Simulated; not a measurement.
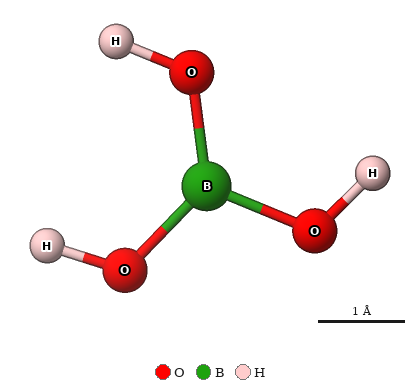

**Figure 1.** The input geometry (ball-and-stick view, seen on its broad side).

## BH₃O₃: geometry relaxation

BH₃O₃, computed with RKS PBE0-D4/def2-TZVP.

## Input
```yaml
crystal:
  periodic: [false, false, false]
  atoms:
    - {symbol: O, position_ang: [0.440358, -1.004158, -0.460297]}
    - {symbol: B, position_ang: [-0.040104, 0.070164, 0.258785]}
    - {symbol: O, position_ang: [-0.438160, 1.099544, -0.563396]}
    - {symbol: O, position_ang: [-0.151044, 0.203347, 1.593139]}
    - {symbol: H, position_ang: [0.737639, -1.762322, 0.046460]}
    - {symbol: H, position_ang: [-0.776237, 1.857520, -0.077550]}
    - {symbol: H, position_ang: [0.126695, -0.514575, 2.164879]}
basis:
  gaussian: {orbitals: def2-TZVP}
hamiltonian: {xc: pbe0, dispersion: d4}
relax: {f_tol: 0.005, max_steps: 200}
```

Hardware: 4 threads of Intel Xeon, 31 GiB of memory available, shared host.

Launched with:
```bash
dft run in.yaml --threads 4 --pin off --events-out ev --progress --plain --max-ram 9574MiB
```

## Log
```
Functional definition: PBE0
  name "PBE0"
  cite "Adamo & Barone, J. Chem. Phys. 110, 6158 (1999) doi:10.1063/1.478522"
  cite "Perdew, Burke & Ernzerhof, Phys. Rev. Lett. 77, 3865 (1996) doi:10.1103/PhysRevLett.77.3865"
  parent pbe
  parameter a = 0.25
  parameter kappa = 0.804
  parameter beta = 0.06672455060314922
  exchange = (1 - a)*pbe_x(kappa = kappa, mu = beta*pi^2/3) + a*exact_x
  correlation = pbe_c(beta = beta)
754 factors; their error is unknown
mean field evaluation 1: about -6856.5434 eV, gradient 7.8e1 eV
mean field evaluation 2: about -6846.9307 eV, gradient 1.1e2 eV
mean field evaluation 4: about -6865.9899 eV, gradient 4.3e0 eV
mean field evaluation 8: about -6866.0188 eV, gradient 3.2e-2 eV
mean field evaluation 16: about -6866.0334 eV, gradient 6.5e-5 eV
mean field -6866.03339413 eV, -252.3220732695 hartree, gradient 6.5e-5 eV, S^2 0.000000; 0 other end points of the search recorded, 0 dependent functions left out
the calculation of the forces begins
reference -6866.03341960 eV, -252.3220742056 hartree; 16, 16 occupied and 126, 126 virtual orbitals, 754 factors
relax step   1: F+E_penalty+E_count = -6866.10297213 eV  Δ(F+E_penalty+E_count) = +0.000e0 eV  max|allowed force component| = 1.897e0 eV/Å  Δτ_max = 0.0000 Å  (26 SCF iters, accepted)
these checks for a lower state are left out or cut short: starts, cluster_reference, orbital_swaps, neighbouring_geometries, increment
754 factors; their error is unknown
mean field -6866.06361204 eV, -252.3231837575 hartree, gradient 1.6e-5 eV, S^2 0.000000; 0 other end points of the search recorded, 0 dependent functions left out
the calculation of the forces begins
reference -6866.06363738 eV, -252.3231846885 hartree; 16, 16 occupied and 126, 126 virtual orbitals, 754 factors
relax step   2: F+E_penalty+E_count = -6866.13322694 eV  Δ(F+E_penalty+E_count) = -3.025e-2 eV  max|allowed force component| = 1.060e0 eV/Å  Δτ_max = 0.0275 Å  (31 SCF iters, accepted)
these checks for a lower state are left out or cut short: starts, cluster_reference, orbital_swaps, neighbouring_geometries, increment
754 factors; their error is unknown
mean field -6866.08171827 eV, -252.3238491489 hartree, gradient 1.7e-5 eV, S^2 0.000000; 0 other end points of the search recorded, 0 dependent functions left out
the calculation of the forces begins
reference -6866.08174342 eV, -252.3238500735 hartree; 16, 16 occupied and 126, 126 virtual orbitals, 754 factors
relax step   3: F+E_penalty+E_count = -6866.15142701 eV  Δ(F+E_penalty+E_count) = -1.820e-2 eV  max|allowed force component| = 1.435e-1 eV/Å  Δτ_max = 0.0491 Å  (31 SCF iters, accepted)
these checks for a lower state are left out or cut short: starts, cluster_reference, orbital_swaps, neighbouring_geometries, increment
754 factors; their error is unknown
mean field evaluation 32: about -6866.0680 eV, gradient 1.2e-3 eV
mean field -6866.08212159 eV, -252.3238639709 hartree, gradient 1.7e-5 eV, S^2 0.000000; 0 other end points of the search recorded, 0 dependent functions left out
the calculation of the forces begins
reference -6866.08214671 eV, -252.3238648939 hartree; 16, 16 occupied and 126, 126 virtual orbitals, 754 factors
relax step   4: F+E_penalty+E_count = -6866.15182381 eV  Δ(F+E_penalty+E_count) = -3.968e-4 eV  max|allowed force component| = 8.309e-2 eV/Å  Δτ_max = 0.0083 Å  (32 SCF iters, accepted)
these checks for a lower state are left out or cut short: starts, cluster_reference, orbital_swaps, neighbouring_geometries, increment
754 factors; their error is unknown
mean field -6866.08233426 eV, -252.3238717862 hartree, gradient 1.7e-5 eV, S^2 0.000000; 0 other end points of the search recorded, 0 dependent functions left out
the calculation of the forces begins
reference -6866.08235938 eV, -252.3238727096 hartree; 16, 16 occupied and 126, 126 virtual orbitals, 754 factors
relax step   5: F+E_penalty+E_count = -6866.15204504 eV  Δ(F+E_penalty+E_count) = -2.212e-4 eV  max|allowed force component| = 2.997e-3 eV/Å  Δτ_max = 0.0029 Å  (32 SCF iters, accepted)
754 factors; their error is unknown
mean field evaluation 64: about -6866.0823 eV, gradient 5.6e-3 eV
```

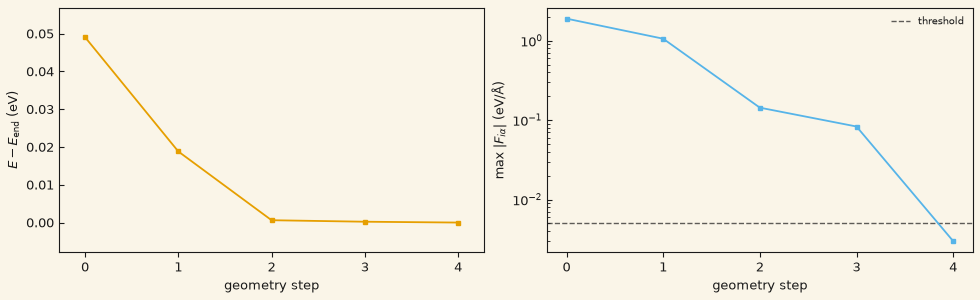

**Figure 2.** Progress of the relaxation, step by step (the first geometry is step 0 here and step 1 in the log).

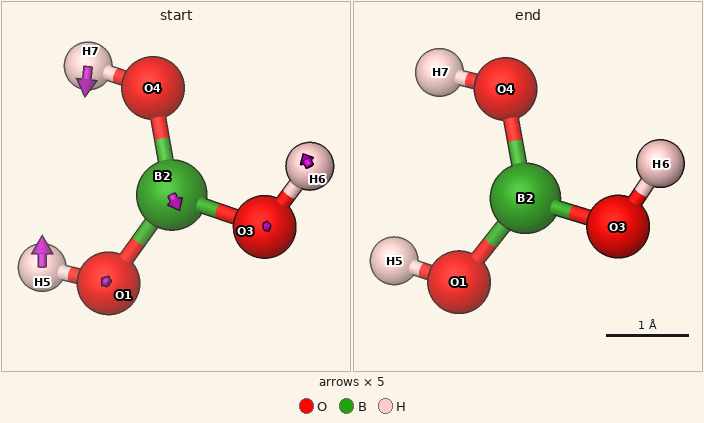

**Figure 3.** Before (left) and after (right) the relaxation, at one scale (ball-and-stick view, seen at a tilt). The pink arrows give the displacements, magnified 5 times. Over 4 geometry steps the energy falls by 0.049 eV. Largest force component: 1.9 eV/Å at the start, 0.003 eV/Å at the end. The largest move after the best rigid fit is that of H5, 0.082 Å. Largest moves by element: H 0.082 Å, B 0.047 Å, O 0.026 Å. Among the contacts that change: B2–O4 1.346 → 1.376 Å, B2–O3 1.376 → 1.360 Å, O1–B2 1.379 → 1.367 Å. Among the angles that change: O1–B2–O3 111.8° → 116.5°, B2–O4–H7 119.6° → 115.8°, O1–B2–O4 128.5° → 125.2°. (Atoms are counted from 1 in the order of the input.)

```
mean field -6866.08233426 eV, -252.3238717862 hartree, gradient 1.7e-5 eV, S^2 0.000000; 1 other end points of the search recorded, 0 dependent functions left out
the calculation of the forces begins
reference -6866.08235938 eV, -252.3238727096 hartree; 16, 16 occupied and 126, 126 virtual orbitals, 754 factors
Total energy: -6866.15207016 eV, -252.3264345334 hartree
Atom 0 at     0.445583    -1.018608    -0.439720 Å, force     0.000622    -0.002332     0.000163 eV/Å
Atom 1 at    -0.042013     0.078946     0.212670 Å, force    -0.000042     0.002997     0.002205 eV/Å
Atom 2 at    -0.445756     1.117875    -0.566738 Å, force     0.000076    -0.001027     0.001307 eV/Å
Atom 3 at    -0.151952     0.206807     1.578722 Å, force     0.000216    -0.000965    -0.001554 eV/Å
Atom 4 at     0.724905    -1.739443     0.123896 Å, force    -0.000593     0.001228    -0.001129 eV/Å
Atom 5 at    -0.774083     1.848941    -0.039829 Å, force     0.000282    -0.001100    -0.000093 eV/Å
Atom 6 at     0.142463    -0.544998     2.093018 Å, force    -0.000560     0.001200    -0.000900 eV/Å
Dipole moment:     0.091317    -0.272634     0.561929 e Å
```

## Trajectory as extended XYZ (Å, eV, eV/Å), 5 frames, from step=1 to step=5
```
7
Properties=species:S:1:pos:R:3:forces:R:3 step=1 energy=-6866.10297
O     0.4404   -1.0042   -0.4603   -0.0143  -0.0182   0.5335
B    -0.0401    0.0702    0.2588    0.0774   0.0016  -1.8970
O    -0.4382    1.0995   -0.5634   -0.0080  -0.0311   0.5117
O    -0.1510    0.2033    1.5931   -0.0677   0.0558   1.0762
H     0.7376   -1.7623    0.0465   -0.0535   0.1268   0.0062
H    -0.7762    1.8575   -0.0775    0.0646  -0.1519  -0.0214
H     0.1267   -0.5146    2.1649    0.0015   0.0170  -0.2093
7
Properties=species:S:1:pos:R:3:forces:R:3 step=2 energy=-6866.13323
O     0.4423   -1.0095   -0.4532   -0.0088  -0.0064   0.2796
B    -0.0406    0.0732    0.2400    0.0497  -0.0139  -1.0597
O    -0.4413    1.1071   -0.5638    0.0151  -0.0626   0.2696
O    -0.1503    0.2021    1.5873   -0.0748   0.1196   0.5962
H     0.7335   -1.7552    0.0727   -0.0318   0.0737   0.0208
H    -0.7759    1.8555   -0.0650    0.0251  -0.0621   0.0220
H     0.1314   -0.5237    2.1439    0.0255  -0.0482  -0.1285
7
Properties=species:S:1:pos:R:3:forces:R:3 step=3 energy=-6866.15143
O     0.4453   -1.0177   -0.4409    0.0233  -0.0523  -0.0233
B    -0.0417    0.0787    0.2127    0.0290  -0.0725   0.0019
O    -0.4453    1.1167   -0.5645   -0.0310   0.0812  -0.0632
O    -0.1507    0.2043    1.5763   -0.0182   0.0302   0.1435
H     0.7258   -1.7414    0.1192   -0.0131   0.0320  -0.0068
H    -0.7749    1.8507   -0.0421    0.0114  -0.0276   0.0045
H     0.1407   -0.5417    2.1013   -0.0014   0.0090  -0.0565
7
Properties=species:S:1:pos:R:3:forces:R:3 step=4 energy=-6866.15182
O     0.4461   -1.0197   -0.4420   -0.0273   0.0602   0.0535
B    -0.0417    0.0786    0.2122   -0.0035   0.0085  -0.0172
O    -0.4458    1.1184   -0.5680    0.0190  -0.0493   0.0427
O    -0.1524    0.2079    1.5797    0.0089  -0.0128  -0.0831
H     0.7244   -1.7386    0.1243    0.0075  -0.0175  -0.0014
H    -0.7736    1.8470   -0.0377   -0.0070   0.0172  -0.0030
H     0.1420   -0.5441    2.0935    0.0023  -0.0063   0.0085
7
Properties=species:S:1:pos:R:3:forces:R:3 step=5 energy=-6866.15204
O     0.4456   -1.0186   -0.4397    0.0006  -0.0023   0.0002
B    -0.0420    0.0789    0.2127    0.0000   0.0030   0.0022
O    -0.4458    1.1179   -0.5667    0.0001  -0.0010   0.0013
O    -0.1520    0.2068    1.5787    0.0002  -0.0010  -0.0016
H     0.7249   -1.7394    0.1239   -0.0006   0.0012  -0.0011
H    -0.7741    1.8489   -0.0398    0.0003  -0.0011  -0.0001
H     0.1425   -0.5450    2.0930   -0.0006   0.0012  -0.0009
```

## Results in brief

| quantity | value |
| --- | --- |
| outcome | converged |
| total energy | −6866.1521 eV |
| mean-field energy | −6866.0824 eV |
| dispersion energy | −0.0697 eV |
| SCF solution under orbital rotations | stable |
| largest force (length of the vector) at the end | 0.004 eV/Å |
| dipole moment | 3.03 D |
| wall time | 3.4 s (CPU time 12 s) |
| peak memory | 0.53 GiB |
